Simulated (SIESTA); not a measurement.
## Energy of ZrIn along an even scaling of the cell

System: ZrIn (R-3m, 2 atoms in the cell).
Method: Kohn-Sham DFT of a periodic cell, PBE, PseudoDojo 0.4 standard, converted to PSML, no spin polarisation (SIESTA 5.4.2).

The 5 runs differ only in the geometry, by an even scaling of the cell at fixed fractional positions. The structure derives from a Materials Project entry.

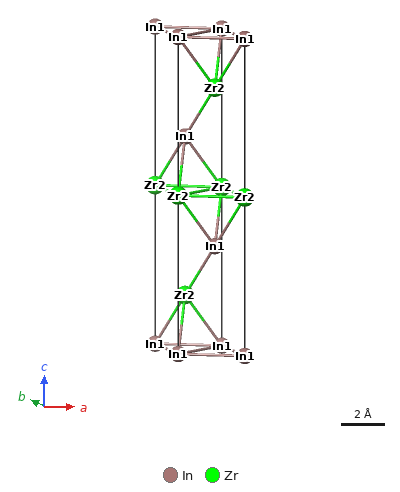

Figure 1. The structure of run 3 (ball-and-stick view of the cell 3 times as large as that of the calculation, set on its symmetry axes, seen slightly off an axis; atoms are numbered from 1 in the order of the input). An atom can appear more than once, as a periodic image.

### Input of run 3
```
SystemName                      ZrIn
SystemLabel                     ZrIn
NumberOfSpecies                 2
NumberOfAtoms                   2
%block ChemicalSpeciesLabel
  1  49 In
  2  40 Zr
%endblock ChemicalSpeciesLabel

LatticeConstant                 1.0 Ang
%block LatticeVectors
     1.6074386706     0.9280551492     5.0872085370
    -1.6074386706     0.9280551492     5.0872085370
     0.0000000000    -1.8561102984     5.0872085370
%endblock LatticeVectors
AtomicCoordinatesFormat         Fractional
%block AtomicCoordinatesAndAtomicSpecies
     0.0000000000     0.0000000000     0.0000000000  1  In
     0.5000000000     0.5000000000     0.5000000000  2  Zr
%endblock AtomicCoordinatesAndAtomicSpecies

%block kgrid.MonkhorstPack
   10   0   0  0.0
    0  10   0  0.0
    0   0  10  0.0
%endblock kgrid.MonkhorstPack
XC.Functional                   GGA
XC.Authors                      PBE
PAO.BasisSize                   DZP
PAO.EnergyShift                 0.003 Ry
Mesh.Cutoff                     800 Ry
OccupationFunction              FD
ElectronicTemperature           0.05 eV
MaxSCFIterations                120
SCF.MustConverge                false
SCF.Mixer.Method                Pulay
SCF.Mixer.Weight                0.25
SCF.Mixer.History               8
SCF.DM.Tolerance                5.0e-05
SCF.H.Tolerance                 1.0e-03 eV
WriteForces                     true
Charge.Mulliken                 end
%block PAO.Basis
  In 4
  n=5 0 2
    6.996 0.000
  n=5 1 2
    9.500 0.000
  n=4 2 2
    4.106 0.000
  n=5 2 1
    9.500
  Zr 5
  n=4 0 2
    3.497 0.000
  n=5 0 2
    9.041 0.000
  n=4 1 2
    4.057 0.000
  n=5 1 1
    9.041
  n=4 2 2
    7.356 0.000
%endblock PAO.Basis
```

Command:
```bash
siesta ZrIn.fdf > ZrIn.out 2>&1
```

Run 4 has the same physical settings and fractional positions; its lattice vectors (Å) are:
```
   1.618300    0.934326    5.121583
  -1.618300    0.934326    5.121583
   0.000000   -1.868652    5.121583
```

### Results, with one run withheld

```tsv
run	volume per atom (Å³)	free energy per atom, from the lowest run given (meV)	pressure (GPa)
1	21.838	24.41	6.17
2	22.303	9.83	3.94
3	22.767	1.30	2.00
4	23.232	?	?
5	23.696	0.00	−1.44
```

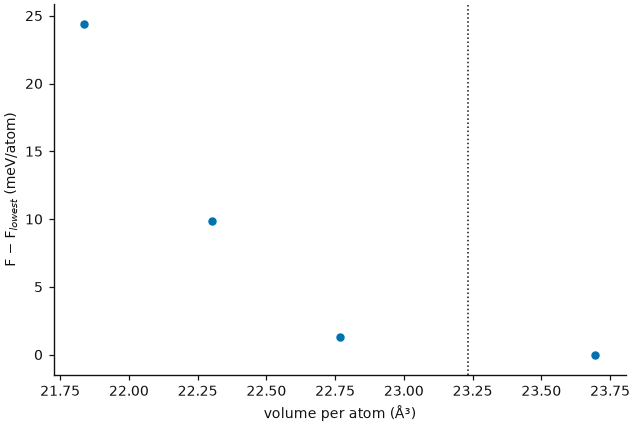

Figure 2. Free energy per atom of the runs given; the dotted line marks run 4.

Fit the runs given and predict run 4.

A quadratic polynomial in V^(−2/3) (the Birch–Murnaghan form), fitted to the 4 runs given, misses them by under 0.01 meV per atom. With x = V^(−2/3) − 0.12498 Å⁻², it reads F = 3.1834 + 4286.7 x + 9.1369e+05 x² (meV per atom). At run 4 it gives −1.81 meV per atom, and the run itself gives −1.86. The slope of the fit gives a pressure −dF/dV of 0.19 GPa there, and the run prints 0.21 GPa. The fit has its minimum at 23.285 Å³ per atom, where V d²F/dV² gives 84 GPa. Cell shape and fractional positions are held, so this is the stiffness under even scaling; the relaxed bulk modulus wasn't computed.

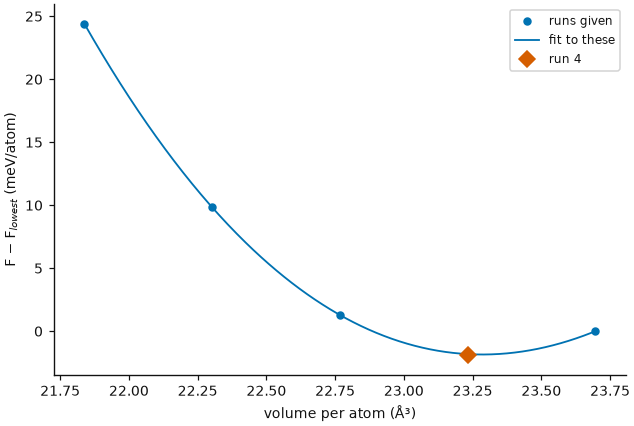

Figure 3. The fit and the withheld run.

### Some lines of the output (run 4)
```
[...]
outcell: Cell volume (Ang**3)        :     46.4636
stepf: Fermi-Dirac step function
siesta: Etot    =     -3185.009153
siesta: FreeEng =     -3185.024791
        iscf     Eharris(eV)        E_KS(eV)     FreeEng(eV)     dDmax    Ef(eV) dHmax(eV)
siesta: E_KS(eV) =            -3185.5941
siesta: E_KS - E_eggbox =     -3185.5941
siesta: Etot    =     -3185.594100
siesta: FreeEng =     -3185.608547
siesta:         Fermi =      -5.605846
siesta: Cell volume =         46.463606 Ang**3
    Orbital volume contribution        =           3.829537 eV
```

Notes: Points of doubt noted for this run: mulliken charges of long orbitals. With a small basis of atomic orbitals these values can differ much from converged plane-wave results.

Cost: 5 timed runs behind this (PBE single point; inputs of 2 atoms) needed 6.1 to 7.1 min of wall time each (median 6.7 min), on one thread of Arm Neoverse V2. Launch command of the longest: `siesta < ZrIn.fdf > ZrIn.out 2>&1`. The hosts were shared with other jobs.
